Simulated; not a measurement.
## Single-point calculation of TaO3

TaO3 (Pm-3m, 4 atoms in the cell), computed with DFT, r2SCAN, plane waves, PAW, spin-polarised.

The structure derives from a Materials Project entry. Figures and captions count atoms from 1; the log counts them from 0 in places.

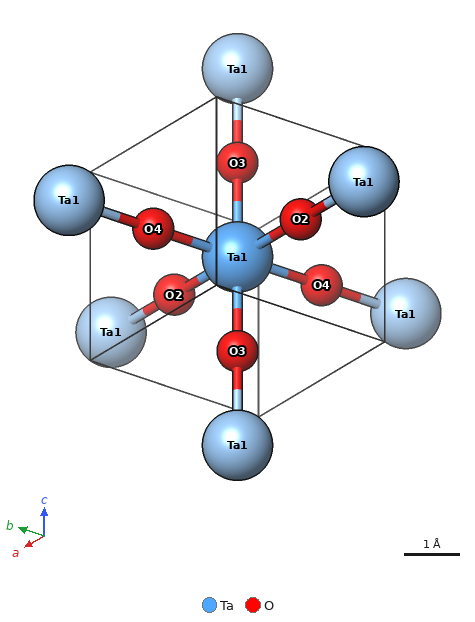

The input geometry (ball-and-stick view of the cell of the calculation, seen at an oblique angle; neighbours outside the cell are drawn fainter; atoms are numbered from 1 in the order of the input). Near neighbours in the crystal (not all of them lie inside the picture): Ta has 6 O at 1.94 Å; O has 2 Ta at 1.94 Å.

## Input
```yaml
crystal:
  lattice:
    - [3.887964626, 0.0, 0.0]
    - [0.0, 3.887964626, 0.0]
    - [0.0, 0.0, 3.887964626]
  atoms:
    - { symbol: Ta, position: [0.5, 0.5, 0.5] }
    - { symbol: O, position: [0.0, 0.5, 0.5], spin: 0.38 }
    - { symbol: O, position: [0.5, 0.5, 0.0], spin: 0.38 }
    - { symbol: O, position: [0.5, 0.0, 0.5], spin: 0.38 }
basis:
  ecutwfc: 500
kpoints:
  mp_grid: { grid: [10, 10, 10] }
hamiltonian:
  xc: r2scan
scf:
  occupations: { method: fermi_dirac, width: 0.1 }
output:
  forces: true
  eigenvalues: true
  stress: true
magnetization:
  spin_polarized: true
```

Run on 1 thread of Intel Xeon (Granite Rapids), 32 GiB of memory available, shared host.

Command:
```bash
dft run input.yaml --threads 1 --pin off --max-ram 2560MiB --backend cpu --events-out ev --progress --plain --runs-dir out
```

## Log
```
Engine: dft, x86_64-unknown-linux-gnu
Pseudopotentials: kind: paw
Pseudopotential: Ta, paw, valence charge 13, recommended cutoff 500 eV (meta_gga), Ta.paw
Pseudopotential: O, paw, valence charge 6, recommended cutoff 500 eV (meta_gga), O.paw
Functional definition: r2SCAN
  parameter k0 = 0.174
  parameter k1 = 0.065
  parameter a1 = 4.9479
  exchange = r2scan_x(k0 = k0, k1 = k1, a1 = a1)
  correlation = r2scan_c
Crystal: 4 atoms, lattice volume = 58.772 Å³
Basis set: ecut = 500 eV, 1503 PW (Γ), exchange–correlation on 120×120×120 points (64 copies of the dense FFT grid, shifted against one another)
Bands: 21, of which v1, the nominal top of the filled ones, is band 16 counted from 1 (15 counted from 0)
Symmetry: 48 space group operations
Space group: Pm-3m (ITA 221), of the structure as read, at distance tolerance 3.9e-5 Å
Magnetic group: BNS 221.92 (UNI 1594), of the structure as read, at distance tolerance 3.9e-5 Å
k-points: 56 of 1000
Non-local potential: Ta, projectors of the file, l = 0: 3, l = 1: 2, l = 2: 2, l = 3: 1
Non-local potential: O, projectors of the file, l = 0: 2, l = 1: 2, l = 2: 1
PAW form: soft (Blöchl's): semilocal exchange-correlation on the pseudo side does not see the compensation charge
PAW frozen core: Ta, regenerated for the run's functional (the file was generated under x = pbe(κ = 0.804, μ = 0.2195149727645171), c = pbe(β = 0.06672455060314922))
PAW frozen core: O, regenerated for the run's functional (the file was generated under x = pbe(κ = 0.804, μ = 0.2195149727645171), c = pbe(β = 0.06672455060314922))
PAW one-centre angular grid: Ta, 590 points (default); XC on 160 Gauss nodes
PAW one-centre angular grid: O, 302 points (default); XC on 160 Gauss nodes
Initial density: superposition of atomic densities (chi_scale 0.1, normalization cell, long waves kept (reshape's long-wave potential 0.00 eV rms))
Starting moments: Σ|m| = 1.14 μB on 3 of 4 sites
Initial wavefunctions: pseudopotential atomic-orbital guess
Functional: x = r2scan, c = r2scan; τ floored in thin density (d = 2e-4 eV/Å³)
SCF iter   1: F=—  HF=-11645.598425 eV  |F-HF|=—  |Δ(HF+E_count)|=         —  Δρ=3.97e-2 (↑2.62e-2 ↓3.97e-2)  dr2=2.30e0  dr2_τ=6.03e-2  dr2_m=4.88e-2  M=0.828 μB ∫|m|=1.078 μB  β_m=1.00  ethr=3.10e-3  ⟨swp⟩=5.6  Hψ=11415  notcnv=0
Mixer restart at iter 1: flushing history
preconditioner: auto → Kerker (q_TF=auto, 2.452 Å⁻¹)  [metal: Δε(μ)=0.024 eV  Ē_g=12.796 eV  σ=0.100 eV  W_gap=0.06  n_scr=18 (ndim 8)  ℏωp=23.2 eV  f_vac=0.116  D(μ)=2.01/eV (n_scr^D=18)]
spin=Collinear: Kerker preconditioning applied to the charge; magnetization (m = ρ↑ − ρ↓) channel mixes plain (no charge-response kernel on spin).
SCF iter   2: F=—  HF=-11647.480552 eV  |F-HF|=—  |Δ(HF+E_count)|=    1.88e0  Δρ=2.38e-2 (↑2.26e-2 ↓2.38e-2)  dr2=1.06e0  dr2_τ=6.60e-3  dr2_m=8.54e-3  M=0.904 μB ∫|m|=1.203 μB  β_m=0.68  ethr=3.10e-3  ⟨swp⟩=2.0  Hψ=3735  notcnv=0  defer=71  κ⁻¹=1.0e0(r=1)
SCF iter   3: F=—  HF=-11650.064003 eV  |F-HF|=—  |Δ(HF+E_count)|=    2.58e0  Δρ=1.72e-2 (↑1.72e-2 ↓1.44e-2)  dr2=5.49e-1  dr2_τ=2.91e-3  dr2_m=3.09e-3  M=0.971 μB ∫|m|=1.291 μB  β_m=1.00  ethr=3.10e-3  ⟨swp⟩=1.9  Hψ=2592  notcnv=0  defer=69  κ⁻¹=6.5e-2(r=2)
SCF iter   4: F=—  HF=-11651.712409 eV  |F-HF|=—  |Δ(HF+E_count)|=    1.65e0  Δρ=8.78e-3 (↑8.16e-3 ↓8.78e-3)  dr2=1.84e-1  dr2_τ=8.32e-4  dr2_m=1.97e-4  M=0.992 μB ∫|m|=1.295 μB  β_m=1.00  ethr=1.77e-3  ⟨swp⟩=2.4  Hψ=4476  notcnv=0  defer=88  κ⁻¹=2.1e-2(r=3)
SCF iter   5: F=—  HF=-11651.819615 eV  |F-HF|=—  |Δ(HF+E_count)|=         —  Δρ=5.49e-3 (↑5.49e-3 ↓5.14e-3)  dr2=4.18e-2  dr2_τ=7.57e-4  dr2_m=2.24e-4  M=0.990 μB ∫|m|=1.269 μB  β_m=1.00  ethr=5.94e-4  ⟨swp⟩=2.0  Hψ=4061  notcnv=0  defer=93
Mixer restart at iter 5: flushing history
SCF iter   6: F=—  HF=-11651.828879 eV  |F-HF|=—  |Δ(HF+E_count)|=   9.26e-3  Δρ=4.00e-3 (↑3.98e-3 ↓4.00e-3)  dr2=2.83e-2  dr2_τ=4.52e-4  dr2_m=2.14e-5  M=0.992 μB ∫|m|=1.277 μB  β_m=1.00  ethr=1.35e-4  ⟨swp⟩=1.0  Hψ=2512  notcnv=0  defer=93  κ⁻¹=1.0e0(r=1)
SCF iter   7: F=—  HF=-11651.844657 eV  |F-HF|=—  |Δ(HF+E_count)|=   1.58e-2  Δρ=1.11e-3 (↑1.11e-3 ↓1.08e-3)  dr2=7.00e-3  dr2_τ=2.32e-5  dr2_m=4.82e-5  M=0.993 μB ∫|m|=1.289 μB  β_m=1.00  ethr=9.14e-5  ⟨swp⟩=2.1  Hψ=2782  notcnv=0  defer=95  κ⁻¹=4.8e-3(r=2)
SCF iter   8: F=—  HF=-11651.845701 eV  |F-HF|=—  |Δ(HF+E_count)|=   1.04e-3  Δρ=8.80e-4 (↑7.58e-4 ↓8.80e-4)  dr2=3.15e-3  dr2_τ=1.16e-5  dr2_m=1.92e-5  M=0.991 μB ∫|m|=1.281 μB  β_m=1.00  ethr=2.26e-5  ⟨swp⟩=1.5  Hψ=2435  notcnv=0  defer=96  κ⁻¹=2.4e-3(r=3)
SCF iter   9: F=—  HF=-11651.846874 eV  |F-HF|=—  |Δ(HF+E_count)|=   1.17e-3  Δρ=4.12e-4 (↑2.98e-4 ↓4.12e-4)  dr2=2.01e-4  dr2_τ=6.80e-6  dr2_m=2.16e-5  M=0.991 μB ∫|m|=1.277 μB  β_m=1.00  ethr=1.02e-5  ⟨swp⟩=2.1  Hψ=3763  notcnv=0  defer=97  κ⁻¹=1.3e-3(r=4)
SCF iter  10: F=—  HF=-11651.847192 eV  |F-HF|=—  |Δ(HF+E_count)|=   3.17e-4  Δρ=2.42e-4 (↑2.12e-4 ↓2.42e-4)  dr2=4.92e-5  dr2_τ=3.09e-6  dr2_m=1.73e-6  M=0.991 μB ∫|m|=1.280 μB  β_m=1.00  ethr=6.47e-7  ⟨swp⟩=2.2  Hψ=3487  notcnv=0  defer=97  κ⁻¹=9.8e-4(r=5)
SCF iter  11: F=—  HF=-11651.847295 eV  |F-HF|=—  |Δ(HF+E_count)|=   1.03e-4  Δρ=1.27e-4 (↑1.17e-4 ↓1.27e-4)  dr2=1.57e-5  dr2_τ=8.57e-7  dr2_m=4.29e-7  M=0.992 μB ∫|m|=1.282 μB  β_m=1.00  ethr=1.59e-7  ⟨swp⟩=2.5  Hψ=3588  notcnv=0  defer=97  κ⁻¹=1.6e-4(r=6)
SCF iter  12: F=—  HF=-11651.847343 eV  |F-HF|=—  |Δ(HF+E_count)|=   4.87e-5  Δρ=5.36e-5 (↑5.22e-5 ↓5.36e-5)  dr2=3.91e-6  dr2_τ=1.35e-7  dr2_m=2.89e-8  M=0.992 μB ∫|m|=1.281 μB  β_m=1.00  ethr=5.06e-8  ⟨swp⟩=2.9  Hψ=4540  notcnv=0  defer=97  κ⁻¹=6.1e-5(r=7)
SCF iter  13: F=—  HF=-11651.847357 eV  |F-HF|=—  |Δ(HF+E_count)|=   1.37e-5  Δρ=2.36e-5 (↑2.36e-5 ↓1.55e-5)  dr2=3.92e-7  dr2_τ=1.27e-8  dr2_m=4.02e-8  M=0.992 μB ∫|m|=1.281 μB  β_m=1.00  ethr=1.26e-8  ⟨swp⟩=2.2  Hψ=3840  notcnv=0  defer=99  κ⁻¹=9.9e-6(r=8)
SCF iter  14: F=—  HF=-11651.847358 eV  |F-HF|=—  |Δ(HF+E_count)|=   1.24e-6  Δρ=9.49e-6 (↑9.49e-6 ↓9.47e-6)  dr2=1.15e-7  dr2_τ=4.35e-9  dr2_m=3.75e-10  M=0.992 μB ∫|m|=1.281 μB  β_m=1.00  ethr=1.26e-9  ⟨swp⟩=2.2  Hψ=3431  notcnv=0  defer=99  κ⁻¹=6.4e-7(r=8)
SCF iter  15: F=—  HF=-11651.847359 eV  |F-HF|=—  |Δ(HF+E_count)|=   5.32e-7  Δρ=4.75e-6 (↑4.75e-6 ↓4.36e-6)  dr2=3.32e-8  dr2_τ=1.00e-9  dr2_m=1.17e-9  M=0.992 μB ∫|m|=1.281 μB  β_m=1.00  ethr=3.69e-10  ⟨swp⟩=2.4  Hψ=3779  notcnv=0  defer=99  κ⁻¹=2.4e-6(r=8)
SCF iter  16: F=-11651.847359 eV  HF=-11651.847359 eV  |F-HF|=1.11e-8  |Δ(HF+E_count)|=   2.20e-7  Δρ=1.28e-6 (↑1.18e-6 ↓1.28e-6)  dr2=2.13e-9  dr2_τ=6.83e-11  dr2_m=7.90e-11  M=0.992 μB ∫|m|=1.281 μB  ethr=1.07e-10  ⟨swp⟩=7.4  Hψ=9754  notcnv=0
SCF 1 converged in 16 iterations: F = -11651.847359 eV  dr2 = 2.13e-9
  greatest PAW one-centre occupation: 0.998 electrons in one spin orbital (limit 2), on the Ta atom at site 0 (counted from 0), in its partial waves of l = 0
```

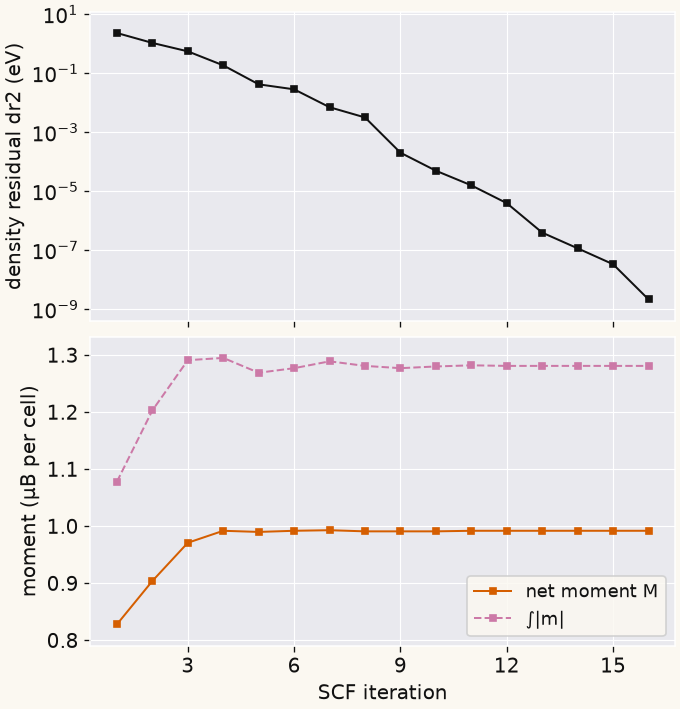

Convergence of the self-consistent field: density residual dr2 and magnetic moment against the SCF iteration. The residual falls at every step. The net moment goes from 0.8 to 1.0 μB per cell.

```
this state was not tested for a lower state beside it, because the mixer in use, unlike msr1, does not test its closes by its own steps (another_mixer; see scf.mixing.algorithm and scf.lower_state_search)
SCF converged after 16 iterations
Magnetization: 0.9916 μB (15.9958 up, 15.0042 down)
Absolute magnetization: 1.2810 μB (∫|ρ↑−ρ↓|, with the PAW one-centre terms)
Spin contamination: 0.0135 ħ² per cell (⟨S²⟩ above its minimum at these occupations)
Per-site moments (μB) at R_I (Å): [(-0.05327676624014698, 0.8018927041125), (0.34093592064177625, 0.8018927041125), (0.3409359206417764, 0.8018927041125), (0.3409359206417764, 0.8018927041125)]
Free energy (F): -11651.847359 eV
Harris-Foulkes:  -11651.847359 eV  (|F-HF|=1.11e-8)
Internal energy: -11651.788506 eV  (E = F + TS)
E sigma→0 (E₀):  -11651.817933 eV
Entropy (-TS):   -0.058853 eV (-14.713 meV/atom)
Fermi energy:    4.355891 eV
--- Per-component energies (eV) ---
  E_band       = -360.145326
  E_kinetic    = 889.720945
  E_local      = -2531.599476  (includes V_loc(G=0)·N_el)
  E_nonlocal   = 158.053620
  E_hartree    = 929.130467
  E_xc         = -421.494431
  E_vxc        = -535.001099  (∫ρ·V_xc dr)
  E_paw        = -8903.199729  (= ΣΔE_a)
  E_vpaw       = -231.434681  (= ΣTr[D̂ρ^β])
  E_aug_tail   = 0.003170  (compensation charges beyond the density's cutoff)
  E_vtau       = 31.850507  (kinetic-family band-sum trace: ∫τ·v_τ [+ j·A + Jᵃ·Aᵃ] dr)
  E_ewald      = -1771.550968
  E_core_change = -0.852103  (= ΣΔE_core)
  E_smearing   = -0.058853  (= −TS)
  E_closure    = 0.000000  (closes the sum)
  Σ components = -11651.847359   (vs F -11651.847359, Δ=0.00e0)
--- Forces (eV/Å), atoms counted from 1 ---
  atom   1  Ta     0.00000000    -0.00000000     0.00000000
  atom   2  O      0.00000000     0.00000000     0.00000000
  atom   3  O      0.00000000    -0.00000000     0.00000000
  atom   4  O      0.00000000    -0.00000000    -0.00000000
  max |Σ_I F_I| component: 7.13e-29 eV/Å
--- Stress (GPa, compression-positive) ---
        6.616686       0.000000      -0.000000
        0.000000       6.616686       0.000000
        0.000000       0.000000       6.616686
  P = ⅓ Tr σ = 6.6167 GPa (66.167 kbar)
--- Band table (eV; the first three rows and the last of 112) ---
  k-point 0 ↑: bands = ["-64.2947", "-30.1792", "-30.1792", "-30.1792", "-14.6791", "-14.0409", "-14.0409", "1.6744", "1.6744", "1.6744", "2.9975", "2.9975", "2.9975", "3.4273", "3.4273", "3.4273", "7.9064", "7.9064", "7.9064", "11.6091", "12.6690"]
  k-point 1 ↑: bands = ["-64.2946", "-30.1937", "-30.1787", "-30.1787", "-14.6323", "-14.0392", "-13.9680", "1.4877", "1.6679", "1.6679", "2.8898", "2.8898", "2.9738", "3.0735", "3.3873", "3.3873", "7.9133", "8.1812", "8.1812", "11.7694", "12.6717"]
  k-point 2 ↑: bands = ["-64.2944", "-30.2314", "-30.1774", "-30.1774", "-14.5458", "-14.0350", "-13.7270", "0.8031", "1.6434", "1.6434", "2.4944", "2.6088", "2.6088", "2.9122", "3.3460", "3.3460", "7.9313", "8.8590", "8.8590", "12.1983", "12.6786"]
  k-point 55 ↓: bands = ["-64.3577", "-30.3997", "-30.3997", "-30.3997", "-12.0255", "-12.0255", "-12.0255", "-1.3629", "-1.3629", "-0.9880", "0.2734", "0.2734", "0.2734", "5.1192", "5.1192", "5.1192", "12.3985", "12.3985", "12.3985", "14.0360", "19.2250"]
```

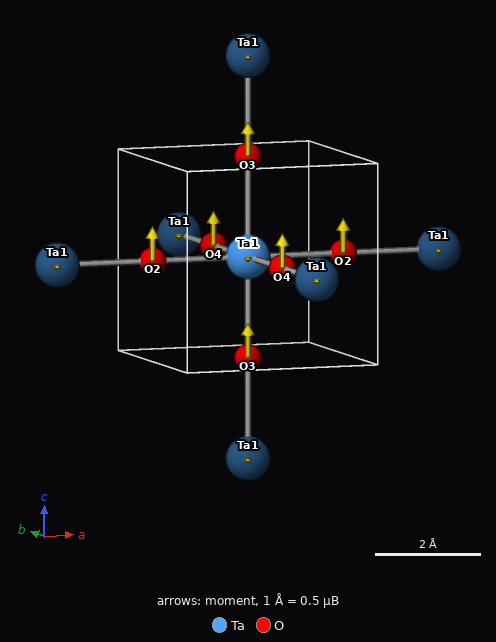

Magnetic moments of the sites as yellow arrows (ball-and-stick view of the cell of the calculation, seen slightly off an axis; neighbours outside the cell are drawn fainter; atoms are numbered from 1 in the order of the input); small moments hardly show. The run is collinear, so the axis drawn is arbitrary. Site moments: all 3 O atoms (0.34 μB); Ta1 (−0.05 μB). They are counted near the atoms and needn't add up to the moment of the cell.

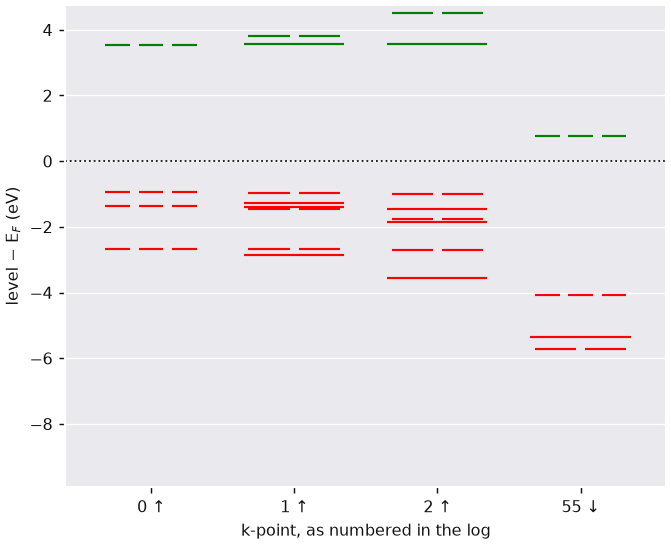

Kohn–Sham levels near the Fermi level (dotted) at the few k-points that the log prints; levels within 0.02 eV of each other stand side by side. The system is metallic on the full mesh.

## Summary

- outcome: converged
- space group (tolerance 0.01 Å): Pm-3m (221)
- electrons treated: 31
- free energy: −11651.8474 eV
- Fermi energy: 4.356 eV
- gap on the k-point mesh: none (metallic)
- net moment of the cell: 0.99 μB
- integrated absolute moment: 1.28 μB
- pressure: 6.62 GPa
- largest force (length of the vector): under 0.001 eV/Å
- wall time: 13 s
- peak memory: 0.6 GiB

Settings chosen away from the usual ones: scf.occupations.method set to fermi_dirac (from gaussian). Warnings of the run: the state was not tested for a lower one. Spin–orbit coupling is left out, which matters for Ta. The cell is under a pressure of 6.6 GPa at this level, so it is not at its equilibrium volume.
